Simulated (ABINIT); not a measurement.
# Quasiparticle gap of AgBr (Bromargyrite) in ABINIT

Wanted: ground state, empty states, screening and self-energy for AgBr (Bromargyrite).

Calculated with ABINIT 10.8.3; PBE and many-body steps on it, plane waves.

### 1. Set-up

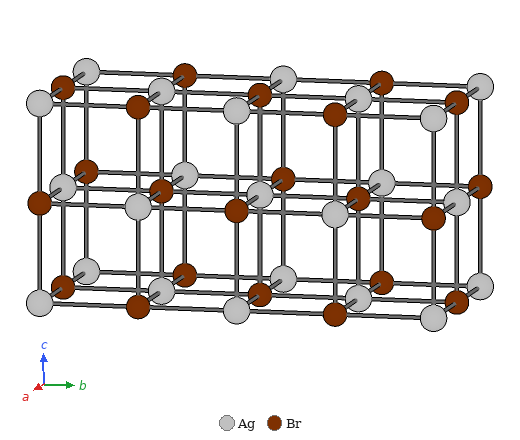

The starting structure, seen slightly off an axis (silver light grey, bromine brown). 1×2×1 cells are drawn. This picture shows the conventional cell, with its axes. Some periodic images of atoms are drawn too.

The cell and positions come from the Crystallography Open Database and are kept as given unless a step says otherwise.

### 2. Ground state

This step: ABINIT 10.8.3; DFT, PBE, plane waves, norm-conserving pseudopotentials.

The ground-state density comes first.

File run.abi:

```
acell 3*1.0 Angstrom
rprim 
  0.000000000000 2.887250000000 2.887250000000
  2.887250000000 0.000000000000 2.887250000000
  2.887250000000 2.887250000000 0.000000000000
ntypat 2
znucl 47 35
natom 2
typat 1 2
xred 
  0.000000000000 0.000000000000 0.000000000000
  0.500000000000 0.500000000000 0.500000000000
pp_dirpath "pseudos"
pseudos "Ag.upf, Br.upf"
ecut 37
ngkpt 6 6 6
nshiftk 1
shiftk 0 0 0
kptopt 1
chksymbreak 0
nband 18
occopt 1
tolvrs 1e-10
nstep 60
prtwf 0
optforces 0
optstress 0
indata_prefix "in"
outdata_prefix "out"
tmpdata_prefix "tmp"
```

Launch:

```sh
> OMP_NUM_THREADS=1 mpirun -n 8 abinit run.abi > log
```

Numbers of over 12 decimals in the logs are rounded to 6 here.

The log of the run:

```text
.Version 10.8.3 of ABINIT. v10.8.2 released Aug 2026.

 Symmetries : space group Fm -3 m (#225); Bravais cF (face-center cubic)
================================================================================
 Values of the parameters that define the memory need of the present run
     intxc =       0    ionmov =       0      iscf =       7    lmnmax =       6
     lnmax =       6     mgfft =      45  mpssoang =       3    mqgrid =    3001
     natom =       2  nloc_mem =       1    nspden =       1   nspinor =       1
    nsppol =       1      nsym =      48    n1xccc =    2501    ntypat =       2
    occopt =       1   xclevel =       2
-    mband =          18        mffmem =           1         mkmem =           2
       mpw =        3515          nfft =       91125          nkpt =          16
================================================================================
  Rough estimation (10% accuracy) of disk space for files :
================================================================================

--------------------------------------------------------------------------------
------------- Echo of variables that govern the present computation ------------
--------------------------------------------------------------------------------
 -outvars: echo values of preprocessed input variables --------
            acell      1.8897261259E+00  1.8897261259E+00  1.8897261259E+00 Bohr

      chksymbreak           0
             ecut      3.70000000E+01 Hartree
-          fftalg         312

              ixc     -101130
              kpt      0.00000000E+00  0.00000000E+00  0.00000000E+00
                       1.66666667E-01  0.00000000E+00  0.00000000E+00
                       3.33333333E-01  0.00000000E+00  0.00000000E+00
                       5.00000000E-01  0.00000000E+00  0.00000000E+00
                       1.66666667E-01  1.66666667E-01  0.00000000E+00
                       3.33333333E-01  1.66666667E-01  0.00000000E+00
                       5.00000000E-01  1.66666667E-01  0.00000000E+00
                      -3.33333333E-01  1.66666667E-01  0.00000000E+00
                      -1.66666667E-01  1.66666667E-01  0.00000000E+00
   [... 5 further rows ...]
                      -3.33333333E-01  3.33333333E-01  1.66666667E-01
                      -3.33333333E-01  5.00000000E-01  1.66666667E-01
         kptrlatt        6    0    0      0    6    0      0    0    6
          kptrlen      4.62966435E+01
P           mkmem           2
            natom           2
            nband          18
            ngfft          45      45      45
             nkpt          16
            nstep          60
             nsym          48
           ntypat           2
              occ      2.000000  2.000000  2.000000  2.000000  2.000000  2.000000
                       2.000000  2.000000  2.000000  2.000000  2.000000  2.000000
                       2.000000  0.000000  0.000000  0.000000  0.000000  0.000000
        optforces           0
        optstress           0
            prtwf           0
            rprim      0.0000000000E+00  2.8872500000E+00  2.8872500000E+00
[...]
spgroup         225

           tolvrs      1.00000000E-10

             xred      0.0000000000E+00  0.0000000000E+00  0.0000000000E+00
[...]
znucl       47.00000   35.00000

================================================================================

 chkinp: Checking input parameters for consistency.

================================================================================
== DATASET  1 ==================================================================
-   mpi_nproc: 8, omp_nthreads: 1 (-1 if OMP is not activated)

--- !DatasetInfo
iteration_state: {dtset: 1, }
dimensions: {natom: 2, nkpt: 16, mband: 18, nsppol: 1, nspinor: 1, nspden: 1, mpw: 3515, }
cutoff_energies: {ecut:  37.0, pawecutdg:  -1.0, }
electrons: {nelect:   2.60000000E+01, charge:   0.00000000E+00, occopt:   1.00000000E+00, tsmear:   1.00000000E-02, }

 Real(R)+Recip(G) space primitive vectors, cartesian coordinates (Bohr,Bohr^-1):
 R(1)=  0.0000000  5.4561118  5.4561118  G(1)= -0.0916404  0.0916404  0.0916404
 R(2)=  5.4561118  0.0000000  5.4561118  G(2)=  0.0916404 -0.0916404  0.0916404
 R(3)=  5.4561118  5.4561118  0.0000000  G(3)=  0.0916404  0.0916404 -0.0916404
 Unit cell volume ucvol=  3.2484768E+02 bohr^3
 Angles (23,13,12)=  6.00000000E+01  6.00000000E+01  6.00000000E+01 degrees

 getcut: wavevector=  0.0000  0.0000  0.0000  ngfft=  45  45  45
         ecut(hartree)=     37.000   => boxcut(ratio)=   2.08252

--- Pseudopotential description ------------------------------------------------
- Ag Generated using ONCVPSP code by D. R. Hamann
- 47.00000  19.00000  171031                  znucl, zion, pspdat
12 -101130 2 -1 1538                          pspcod,pspxc,lmax,lloc,mmax
     nproj     2     2     2
  pspatm : epsatm=   27.55768671
         --- l  ekb(1:nproj) -->
[...]
pspatm: atomic psp has been read  and splines computed

- Br Generated using ONCVPSP code by D. R. Hamann
- 35.00000   7.00000  171031                  znucl, zion, pspdat
12 -101130 2 -1 1098                          pspcod,pspxc,lmax,lloc,mmax
     nproj     2     2     2
  pspatm : epsatm=   11.64859065
         --- l  ekb(1:nproj) -->
[...]
2    2.589748    0.385882
 pspatm: atomic psp has been read  and splines computed

   1.01936321E+03                                ecore*ucvol(ha*bohr**3)
--------------------------------------------------------------------------------

_setup2: Arith. and geom. avg. npw (full set) are    3492.727    3492.710

================================================================================

--- !BeginCycle
iteration_state: {dtset: 1, }
solver: {iscf: 7, nstep: 60, nline: 4, wfoptalg: 0, }
tolerances: {tolvrs: 1.00E-10, }

     iter   Etot(hartree)      deltaE(h)  residm     vres2
 ETOT  1  -170.55367081920    -1.706E+02 2.277E-01 8.928E+01
 ETOT  2  -170.77179972359    -2.181E-01 5.234E-02 2.577E+01
 ETOT  3  -170.77456752245    -2.768E-03 9.878E-03 8.805E-01
 ETOT  4  -170.77474853044    -1.810E-04 2.697E-04 1.035E-01
 ETOT  5  -170.77475412196    -5.592E-06 2.135E-04 3.543E-03
 ETOT  6  -170.77475429011    -1.681E-07 1.401E-04 5.676E-04
 ETOT  7  -170.77475433908    -4.897E-08 1.123E-04 8.952E-07
 ETOT  8  -170.77475433915    -7.617E-11 6.452E-05 1.690E-08
 ETOT  9  -170.77475433914     1.262E-11 5.126E-05 9.343E-11

 At SCF step    9       vres2   =  9.34E-11 < tolvrs=  1.00E-10 =>converged.

--- !ResultsGS
iteration_state: {dtset: 1, }
comment   : Summary of ground state results
lattice_vectors:
- [  0.0000000,   5.4561118,   5.4561118, ]
- [  5.4561118,   0.0000000,   5.4561118, ]
- [  5.4561118,   5.4561118,   0.0000000, ]
lattice_lengths: [   7.71611,    7.71611,    7.71611, ]
lattice_angles: [ 60.000,  60.000,  60.000, ] # degrees, (23, 13, 12)
lattice_volume:   3.2484768E+02
convergence: {deltae:  1.262E-11, res2:  9.343E-11, residm:  5.126E-05, diffor:  0.000E+00, }
etotal    :  -1.70774754E+02
entropy   :   0.00000000E+00
fermie    :   1.71325998E-01
cartesian_stress_tensor: null
pressure_GPa: null
xred      :
- [  0.0000E+00,   0.0000E+00,   0.0000E+00, Ag]
- [  5.0000E-01,   5.0000E-01,   5.0000E-01, Br]
cartesian_forces: null
force_length_stats: {min: null, max: null, mean: null, }

 Integrated electronic density in atomic spheres:
 ------------------------------------------------
 Atom  Sphere_radius  Integrated_density
    1        2.00000         16.40320830
    2        2.00000          4.19234767
================================================================================

 ----iterations are completed or convergence reached----

 Mean square residual over all n,k,spin=   17.826E-08; max=  51.263E-06
 reduced coordinates (array xred) for    2 atoms
       0.000000000000      0.000000000000      0.000000000000
       0.500000000000      0.500000000000      0.500000000000
 rms dE/dt=  0.0000E+00; max dE/dt=  0.0000E+00; dE/dt below (all hartree)
    1       0.000000000000      0.000000000000      0.000000000000
    2       0.000000000000      0.000000000000      0.000000000000

 cartesian coordinates (angstrom) at end:
    1      0.000000     0.000000     0.000000
    2      2.887250     2.887250     2.887250
 length scales=  1.889726125908  1.889726125908  1.889726125908 bohr
              =  1.000000000000  1.000000000000  1.000000000000 angstroms
 prteigrs : about to open file out_EIG
 Fermi (or HOMO) energy (hartree) =   0.17133   Average Vxc (hartree)=  -0.36970
 Eigenvalues (hartree) for nkpt=  16  k points:
 kpt#   1, nband= 18, wtk=  0.00463, kpt=  0.0000  0.0000  0.0000 (reduced coord)
  -3.13926   -1.79869   -1.79869   -1.79869   -0.37877    0.07132    0.07132    0.07132
   0.07133    0.07133    0.10269    0.10269    0.10269    0.19618    0.53633    0.53633
   0.53633    0.58355
 prteigrs : prtvol=0 or 1, do not print more k-points.

--- !EnergyTerms
iteration_state     : {dtset: 1, }
comment             : Components of total free energy in Hartree
kinetic             :  5.76890731150913E+01
hartree             :  5.25853306808621E+01
xc                  : -2.83645811271827E+01
Ewald energy        : -9.94143125350049E+01
psp_core            :  3.13797289705744E+00
local_psp           : -1.56571385305270E+02
non_local_psp       :  1.63147935305957E-01
total_energy        : -1.70774754339141E+02
total_energy_eV     : -4.64701780138489E+03
band_energy         : -1.66197525756750E+01

== END DATASET(S) ==============================================================
================================================================================

 -outvars: echo values of variables after computation  --------
           etotal     -1.7077475434E+02
            nband          18
             nkpt          16
          spgroup         225
 [... the other variables as echoed above ...]

 Calculation completed.
```

Wall time 6.2 s (8 MPI ranks of Arm Neoverse V2, shared host); peak memory 0.61 GiB.

This step gave:

```
total energy               : -4647.0178 eV
gap                        : 0.6762 eV
k of the valence top       : 0.5, 0, 0
k of the conduction bottom : 0, 0, 0
least direct gap           : 2.544 eV
```

The gap is indirect, with the least direct gap 1.87 eV higher.

### 3. Bands along the symmetry lines

Levels along a band path, at the cheap level, show where the edges lie and whether the meshes to come will hold them.

File run.abi:

```
acell 3*1.0 Angstrom
rprim 
  0.000000000000 2.887250000000 2.887250000000
  2.887250000000 0.000000000000 2.887250000000
  2.887250000000 2.887250000000 0.000000000000
ntypat 2
znucl 47 35
natom 2
typat 1 2
xred 
  0.000000000000 0.000000000000 0.000000000000
  0.500000000000 0.500000000000 0.500000000000
pp_dirpath "pseudos"
pseudos "Ag.upf, Br.upf"
ecut 37
iscf -2
irdden 1
kptopt 0
nkpt 50
kpt 
  0.00000000 0.00000000 0.00000000
  0.06250000 0.00000000 0.06250000
  0.12500000 0.00000000 0.12500000
  0.18750000 0.00000000 0.18750000
  0.25000000 0.00000000 0.25000000
  0.31250000 0.00000000 0.31250000
  0.37500000 0.00000000 0.37500000
  0.43750000 0.00000000 0.43750000
  0.50000000 0.00000000 0.50000000
  0.51562500 0.03125000 0.51562500
  0.53125000 0.06250000 0.53125000
  0.54687500 0.09375000 0.54687500
  0.56250000 0.12500000 0.56250000
  0.57812500 0.15625000 0.57812500
  0.59375000 0.18750000 0.59375000
  0.60937500 0.21875000 0.60937500
  0.62500000 0.25000000 0.62500000
  0.37500000 0.37500000 0.75000000
  0.32812500 0.32812500 0.65625000
  0.28125000 0.28125000 0.56250000
  0.23437500 0.23437500 0.46875000
  0.18750000 0.18750000 0.37500000
  0.14062500 0.14062500 0.28125000
  0.09375000 0.09375000 0.18750000
  0.04687500 0.04687500 0.09375000
  0.00000000 0.00000000 0.00000000
  0.06250000 0.06250000 0.06250000
  0.12500000 0.12500000 0.12500000
  0.18750000 0.18750000 0.18750000
  0.25000000 0.25000000 0.25000000
  0.31250000 0.31250000 0.31250000
  0.37500000 0.37500000 0.37500000
  0.43750000 0.43750000 0.43750000
  0.50000000 0.50000000 0.50000000
  0.50000000 0.46875000 0.53125000
  0.50000000 0.43750000 0.56250000
  0.50000000 0.40625000 0.59375000
  0.50000000 0.37500000 0.62500000
  0.50000000 0.34375000 0.65625000
  0.50000000 0.31250000 0.68750000
  0.50000000 0.28125000 0.71875000
  0.50000000 0.25000000 0.75000000
  0.50000000 0.21875000 0.71875000
  0.50000000 0.18750000 0.68750000
  0.50000000 0.15625000 0.65625000
  0.50000000 0.12500000 0.62500000
  0.50000000 0.09375000 0.59375000
  0.50000000 0.06250000 0.56250000
  0.50000000 0.03125000 0.53125000
  0.50000000 0.00000000 0.50000000
istwfk *1
nband 20
nbdbuf 2
tolwfr 1e-08
nstep 40
prtwf 0
prtvol 0
indata_prefix "in"
outdata_prefix "out"
tmpdata_prefix "tmp"
```

The log of the run:

```text
.Version 10.8.3 of ABINIT. v10.8.2 released Aug 2026.

 Symmetries : space group Fm -3 m (#225); Bravais cF (face-center cubic)
[... echo of the input left out ...]
== DATASET  1 ==================================================================
-   mpi_nproc: 8, omp_nthreads: 1 (-1 if OMP is not activated)

--- !DatasetInfo
iteration_state: {dtset: 1, }
dimensions: {natom: 2, nkpt: 50, mband: 20, nsppol: 1, nspinor: 1, nspden: 1, mpw: 3523, }
cutoff_energies: {ecut:  37.0, pawecutdg:  -1.0, }
electrons: {nelect:   2.60000000E+01, charge:   0.00000000E+00, occopt:   1.00000000E+00, tsmear:   1.00000000E-02, }

 Real(R)+Recip(G) space primitive vectors, cartesian coordinates (Bohr,Bohr^-1):
 R(1)=  0.0000000  5.4561118  5.4561118  G(1)= -0.0916404  0.0916404  0.0916404
 R(2)=  5.4561118  0.0000000  5.4561118  G(2)=  0.0916404 -0.0916404  0.0916404
 R(3)=  5.4561118  5.4561118  0.0000000  G(3)=  0.0916404  0.0916404 -0.0916404
 Unit cell volume ucvol=  3.2484768E+02 bohr^3
 Angles (23,13,12)=  6.00000000E+01  6.00000000E+01  6.00000000E+01 degrees

 getcut: wavevector=  0.0000  0.0000  0.0000  ngfft=  45  45  45
         ecut(hartree)=     37.000   => boxcut(ratio)=   2.08252

--- Pseudopotential description ------------------------------------------------
- Ag Generated using ONCVPSP code by D. R. Hamann
- 47.00000  19.00000  171031                  znucl, zion, pspdat
12 -101130 2 -1 1538                          pspcod,pspxc,lmax,lloc,mmax
     nproj     2     2     2
  pspatm : epsatm=   27.55768671
         --- l  ekb(1:nproj) -->
             0    9.557566   -0.414742
             1    3.443234   -0.133519
             2   -1.597169   -0.391124
 pspatm: atomic psp has been read  and splines computed

- Br Generated using ONCVPSP code by D. R. Hamann
- 35.00000   7.00000  171031                  znucl, zion, pspdat
12 -101130 2 -1 1098                          pspcod,pspxc,lmax,lloc,mmax
     nproj     2     2     2
  pspatm : epsatm=   11.64859065
         --- l  ekb(1:nproj) -->
[...]
pspatm: atomic psp has been read  and splines computed

--------------------------------------------------------------------------------

================================================================================
 prteigrs : about to open file out_EIG
 Non-SCF case, kpt    1 (  0.00000  0.00000  0.00000), residuals and eigenvalues=
  2.55E-09  1.16E-09  1.69E-09  6.89E-09  1.71E-09  2.91E-09  9.78E-09  9.93E-09
  5.41E-09  7.74E-09  4.62E-09  8.12E-09  6.66E-09  7.12E-10  4.94E-09  7.58E-09
  2.75E-09  7.04E-09  8.50E-09  2.22E-09
 -3.1393E+00 -1.7987E+00 -1.7987E+00 -1.7987E+00 -3.7877E-01  7.1318E-02
  7.1318E-02  7.1318E-02  7.1331E-02  7.1331E-02  1.0269E-01  1.0269E-01
  1.0269E-01  1.9618E-01  5.3632E-01  5.3632E-01  5.3632E-01  5.8355E-01
  6.0253E-01  6.0253E-01
 Non-SCF case, kpt    2 (  0.06250  0.00000  0.06250), residuals and eigenvalues=
[...]
6.0453E-01  6.1555E-01
 Non-SCF case, kpt    3 (  0.12500  0.00000  0.12500), residuals and eigenvalues=
[...]
7.86E-09  6.35E-09  4.00E-06  4.30E-05
[...]
6.4412E-01  6.4481E-01
[...]
Non-SCF case, kpt   49 (  0.50000  0.03125  0.53125), residuals and eigenvalues=
[...]
7.1649E-01  7.2088E-01
 Non-SCF case, kpt   50 (  0.50000  0.00000  0.50000), residuals and eigenvalues=
[...]
6.1753E-02  7.0441E-02  7.0441E-02  7.6982E-02  8.5740E-02  8.5740E-02
  8.9025E-02  2.3161E-01  4.3198E-01  5.0194E-01  5.7441E-01  5.7441E-01
  7.1947E-01  7.1977E-01

--- !ResultsGS
iteration_state: {dtset: 1, }
comment   : Summary of ground state results
lattice_vectors:
- [  0.0000000,   5.4561118,   5.4561118, ]
- [  5.4561118,   0.0000000,   5.4561118, ]
- [  5.4561118,   5.4561118,   0.0000000, ]
lattice_lengths: [   7.71611,    7.71611,    7.71611, ]
lattice_angles: [ 60.000,  60.000,  60.000, ] # degrees, (23, 13, 12)
lattice_volume:   3.2484768E+02
convergence: {deltae:  0.000E+00, res2:  0.000E+00, residm:  9.983E-09, diffor:  0.000E+00, }
etotal    :  -1.70774754E+02
entropy   :   0.00000000E+00
fermie    :   1.71325998E-01
cartesian_stress_tensor: null
pressure_GPa: null
xred      :
- [  0.0000E+00,   0.0000E+00,   0.0000E+00, Ag]
- [  5.0000E-01,   5.0000E-01,   5.0000E-01, Br]
cartesian_forces: null
force_length_stats: {min: null, max: null, mean: null, }

 Integrated electronic density in atomic spheres:
 ------------------------------------------------
 Atom  Sphere_radius  Integrated_density
[...]
================================================================================

 ----iterations are completed or convergence reached----

 Mean square residual over all n,k,spin=   45.901E-10; max=  99.828E-10
 reduced coordinates (array xred) for    2 atoms
       0.000000000000      0.000000000000      0.000000000000
       0.500000000000      0.500000000000      0.500000000000

 cartesian coordinates (angstrom) at end:
[...]
length scales=  1.889726125908  1.889726125908  1.889726125908 bohr
              =  1.000000000000  1.000000000000  1.000000000000 angstroms
 prteigrs : about to open file out_EIG
 Eigenvalues (hartree) for nkpt=  50  k points:
 kpt#   1, nband= 20, wtk=  1.00000, kpt=  0.0000  0.0000  0.0000 (reduced coord)
[...]
kpt#   2, nband= 20, wtk=  1.00000, kpt=  0.0625  0.0000  0.0625 (reduced coord)
[...]
kpt#   3, nband= 20, wtk=  1.00000, kpt=  0.1250  0.0000  0.1250 (reduced coord)
[...]
kpt#  49, nband= 20, wtk=  1.00000, kpt=  0.5000  0.0313  0.5313 (reduced coord)
[...]
0.56817    0.57582    0.71649    0.72088
 kpt#  50, nband= 20, wtk=  1.00000, kpt=  0.5000  0.0000  0.5000 (reduced coord)
  -3.13926   -1.79875   -1.79872   -1.79872   -0.36207    0.01888    0.06175    0.07044
   0.07044    0.07698    0.08574    0.08574    0.08902    0.23161    0.43198    0.50194
   0.57441    0.57441    0.71947    0.71977

== END DATASET(S) ==============================================================
================================================================================

 -outvars: echo values of variables after computation  --------
            nband          20
             nkpt          50
          spgroup         225
 [... the other variables as echoed above ...]

 Calculation completed.
```

Wall time 8.9 s (8 MPI ranks); peak memory 0.54 GiB; 70 s of CPU time.

Numbers from this step:

- gap: 0.6762 eV
- k of the valence top: 0.5, 0.5, 0.5
- k of the conduction bottom: 0, 0, 0
- least direct gap: 2.544 eV

The gap is 0.676 eV, as in the run before at this level.

Electronic bands along the path, in eV, zero at the top of the highest filled band:

```tsv
point	band 10	band 11	band 12	band 13	band 14	band 15	band 16	band 17
Γ	-2.72	-1.87	-1.87	-1.87	0.68	9.93	9.93	9.93
X	-2.57	-2.33	-2.33	-2.24	1.64	7.09	9.00	10.97
U	-2.38	-2.16	-1.97	-1.17	2.98	6.84	8.21	9.15
jump to K	-2.38	-2.16	-1.97	-1.17	2.98	6.84	8.21	9.15
Γ	-2.72	-1.87	-1.87	-1.87	0.68	9.93	9.93	9.93
L	-2.43	-2.10	0.00	0.00	3.79	6.49	6.81	6.81
W	-2.32	-2.23	-2.23	-1.48	3.76	7.15	7.68	7.68
X	-2.57	-2.33	-2.33	-2.24	1.64	7.09	9.00	10.97
```

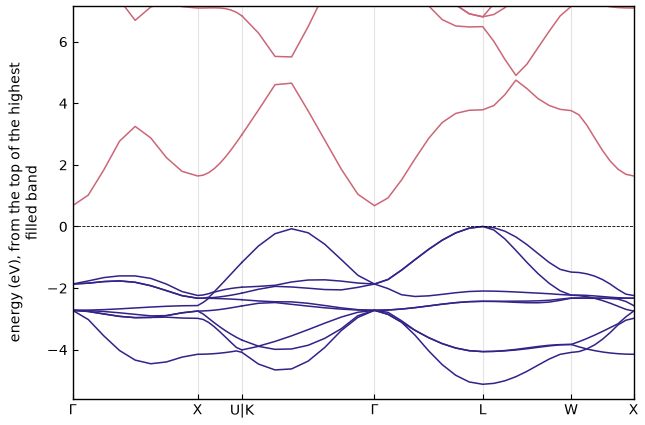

Electronic bands along the path; lines of filled and empty bands in two colours.

(Continued in part 2 of 2.)

[Paths, hosts, dates, memory and timing lines, banners, echoed tables and standing remarks are left out of the program output.]

[Logs are printed without paths, hosts, clocks, repeated set-up lines and the standing remarks that a program may print on its own settings, such as how far it seeks lower states.]

[Runs of the session that timed out or met a known fault of the program may be left out.]

[Hosts, paths, dates, database ids (printed as entryN), source tags and the programs' standing remarks are cut or masked in the printed files.]

[G0W0 gaps are taken among the corrected bands and points alone; a level outside them can change the order at an edge.]

[Where the unnamed code stands beside ABINIT at settings called matched, ABINIT's density can come from a denser mesh and the files from another edition; pairs whose starting gaps differed by over 0.03 eV were left out, so agreement reads better than it is.]
